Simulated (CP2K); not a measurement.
**C3H3N (acrylonitrile): PM6**

What is the vertical ionisation energy of C3H3N (acrylonitrile) at PM6? 

The results are computed with CP2K 2026.2.

5 further runs of the same task are left out: 5 that didn't finish.

**Experimental background.**

From NIST CCCBDB, for the gas: dipole moment 3.87 D.

The results are compared with them further down.

### Step 1. The molecule

The species is C3H3N (7 atoms), meant as a singlet with charge 0. As SMILES, `C=CC#N`. The coordinates come from a PBE0-D4/def2-TZVP relaxation.

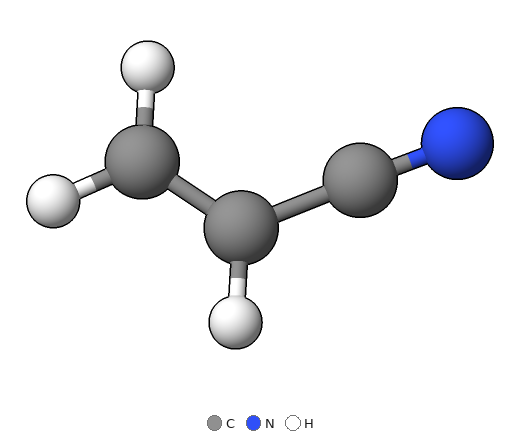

The structure, seen from a chosen angle (carbon grey, nitrogen blue, hydrogen white).

### Step 2. A single-point energy at PM6

molecule.pdb reads:

```
HETATM    1 C    MOL A   1      -0.541   0.830  -0.351  1.00  0.00           C
HETATM    2 C    MOL A   1       0.372   0.105   0.289  1.00  0.00           C
HETATM    3 C    MOL A   1       0.413  -1.316   0.219  1.00  0.00           C
HETATM    4 N    MOL A   1       0.465  -2.466   0.175  1.00  0.00           N
HETATM    5 H    MOL A   1      -1.305   0.367  -0.963  1.00  0.00           H
HETATM    6 H    MOL A   1      -0.540   1.909  -0.273  1.00  0.00           H
HETATM    7 H    MOL A   1       1.136   0.571   0.903  1.00  0.00           H
END
```

mol.inp reads:

```
&GLOBAL
 PROJECT_NAME mol
 RUN_TYPE ENERGY
 PRINT_LEVEL MEDIUM
&END GLOBAL

&FORCE_EVAL
 METHOD QS
 &DFT
  CHARGE 0
  MULTIPLICITY 1
  &QS
   METHOD PM6
   EPS_DEFAULT 1.0E-10
   &SE
    &COULOMB
     CUTOFF [angstrom] 50
     RC_RANGE [angstrom] 0
    &END COULOMB
    &EXCHANGE
     CUTOFF [angstrom] 50
     RC_RANGE [angstrom] 0
    &END EXCHANGE
   &END SE
  &END QS
  &POISSON
   PERIODIC NONE
   POISSON_SOLVER ANALYTIC
  &END POISSON
  &SCF
   SCF_GUESS ATOMIC
   EPS_SCF 1.0E-07
   MAX_SCF 30
   &OT ON
    MINIMIZER DIIS
    PRECONDITIONER FULL_ALL
   &END OT
   &OUTER_SCF
    EPS_SCF 1.0E-07
    MAX_SCF 8
   &END OUTER_SCF
  &END SCF
  &PRINT
   &MOMENTS
    PERIODIC F
    REFERENCE COM
    MAX_MOMENT 1
   &END MOMENTS
   &MO_CUBES
    NLUMO 1
    NHOMO -1
    WRITE_CUBE F
   &END MO_CUBES
   &HIRSHFELD OFF
   &END HIRSHFELD
  &END PRINT
 &END DFT
 &SUBSYS
  &CELL
   ABC [angstrom] 12.4 14.4 11.9
   PERIODIC NONE
  &END CELL
  &TOPOLOGY
   COORD_FILE_NAME molecule.pdb
   COORD_FILE_FORMAT PDB
   CONN_FILE_FORMAT OFF
   &CENTER_COORDINATES
   &END CENTER_COORDINATES
  &END TOPOLOGY
 &END SUBSYS
&END FORCE_EVAL
```

Run with:

```
$ OMP_NUM_THREADS=1 cp2k.psmp -i mol.inp > mol.out 2>&1
```

What it wrote:

```text
CP2K| version string:                                       CP2K version 2026.2
[...]
 GLOBAL| Method name                                                        CP2K
[...]
 GLOBAL| Run type                                                         ENERGY
[...]
                             - Atoms:                                          7
[...]
                             - Spherical basis functions:                     19
[...]
 Number of electrons:                                                         20
[...]
     1 OT DIIS     0.15E+00    0.0     0.47363032       -17.2439037331 -1.72E+01
[...]
     9 OT DIIS     0.15E+00    0.0     0.00000008       -21.5420419351 -3.42E-12
  *** SCF run converged in     9 steps ***
  Core-core repulsion energy [eV]:                           1078.97223190290561
  Core Hamiltonian energy [eV]:                              -931.06898258054480
  Two-electron integral energy [eV]:                        -1468.18404294682068
  Electronic energy [eV]:                                   -1665.16100405395514
  Total energy [eV]:                                         -586.18877215104953
  Atomic reference energy [eV]:                               588.20674459004601
  Heat of formation [kcal/mol]:                                46.53555363993382
[...]
 SE_DIPOLE| Moment [Debye]          0.42225028      -3.57881326       0.06091352
 SE_DIPOLE| Derivative [a.u.]       0.00000000       0.00000000       0.00000000
 *** WARNING in qs_scf_post_se.F:140 :: Printing of MO cube files not ***
 *** implemented for Semi-Empirical method.                           ***
 ENERGY| Total FORCE_EVAL ( QS ) energy [hartree]            -21.542041935137142
[...]
```

Wall time 0.4 s (1 thread of Arm Neoverse V2, shared host).

### Step 3. The doublet cation at the same level

molecule.pdb is that of step 2.

gas.inp reads:

```
&GLOBAL
  PROJECT_NAME gas
  RUN_TYPE ENERGY
  PRINT_LEVEL MEDIUM
&END GLOBAL
&FORCE_EVAL
  METHOD QS
  &DFT
    CHARGE 1
    MULTIPLICITY 2
    UKS T
    ! Quickstep
    &QS
      METHOD PM6
      EPS_DEFAULT 1.0E-10
      &SE
        &COULOMB
          CUTOFF [angstrom] 50
          RC_RANGE [angstrom] 0
        &END COULOMB
        &EXCHANGE
          CUTOFF [angstrom] 50
          RC_RANGE [angstrom] 0
        &END EXCHANGE
      &END SE
    &END QS
    ! cluster boundary conditions
    &POISSON
      PERIODIC NONE
      POISSON_SOLVER ANALYTIC
    &END POISSON
    ! self-consistent field
    &SCF
      SCF_GUESS ATOMIC
      EPS_SCF 1.0E-07
      MAX_SCF 30
      &OT
        MINIMIZER DIIS
        PRECONDITIONER FULL_ALL
      &END OT
      &OUTER_SCF
        EPS_SCF 1.0E-07
        MAX_SCF 8
      &END OUTER_SCF
    &END SCF
    ! extra output
    &PRINT
      &MOMENTS
        PERIODIC F
        REFERENCE COM
        MAX_MOMENT 1
      &END MOMENTS
      &MO_CUBES
        NLUMO 1
        NHOMO -1
        WRITE_CUBE F
      &END MO_CUBES
      &HIRSHFELD OFF
      &END HIRSHFELD
    &END PRINT
  &END DFT
  &SUBSYS
    ! vacuum box
    &CELL
      ABC 12.4 14.4 11.9
      PERIODIC NONE
    &END CELL
    &TOPOLOGY
      COORD_FILE_NAME molecule.pdb
      COORD_FILE_FORMAT PDB
      CONN_FILE_FORMAT OFF
      &CENTER_COORDINATES
      &END CENTER_COORDINATES
    &END TOPOLOGY
  &END SUBSYS
&END FORCE_EVAL
```

Run with:

```
$ OMP_NUM_THREADS=1 cp2k.psmp -i gas.inp > gas.out 2>&1
```

What it wrote:

```text
CP2K| version string:                                       CP2K version 2026.2
[...]
 GLOBAL| Method name                                                        CP2K
[...]
 GLOBAL| Run type                                                         ENERGY
[...]
                             - Atoms:                                          7
[...]
                             - Spherical basis functions:                     19
[...]
 Number of electrons:                                                         10
[...]
     1 OT DIIS     0.15E+00    0.0     0.24696889       -16.6957782014 -1.67E+01
[...]
    21 OT DIIS     0.15E+00    0.0     0.00000005       -21.1410084563 -4.01E-12
  *** SCF run converged in    21 steps ***
  Core-core repulsion energy [eV]:                           1078.97223190290561
  Core Hamiltonian energy [eV]:                              -891.14002748101609
  Two-electron integral energy [eV]:                        -1526.21660127972814
  Electronic energy [eV]:                                   -1654.24832812088016
  Total energy [eV]:                                         -575.27609621797455
  Atomic reference energy [eV]:                               588.20674459004601
  Heat of formation [kcal/mol]:                               298.18785890698888
[...]
 SE_DIPOLE| Moment [Debye]          1.07927478      -5.78577836       0.40308515
 SE_DIPOLE| Derivative [a.u.]       0.00000000       0.00000000       0.00000000
 *** WARNING in qs_scf_post_se.F:140 :: Printing of MO cube files not ***
 *** implemented for Semi-Empirical method.                           ***
 ENERGY| Total FORCE_EVAL ( QS ) energy [hartree]            -21.141008456259303
[...]
```

Wall time 0.74 s (1 thread of Arm Neoverse V2, shared host).

### Step 4. Results

Level: PM6.

```
                                          quantity           value
                       singlet C3H3N: total energy    -21.54204 Eh
                      singlet C3H3N: dipole moment          3.60 D
                  singlet C3H3N: heat of formation   46.5 kcal/mol
                      doublet cation: total energy    -21.14101 Eh
                 doublet cation: heat of formation  298.2 kcal/mol
vertical ionisation energy (to the doublet cation)       10.913 eV
```

The vertical ionisation energy comes to 10.91 eV (252 kcal/mol). Experiment gives 3.87 D for the dipole moment (NIST CCCBDB), so the computed value is 0.27 D (7 %) too low.
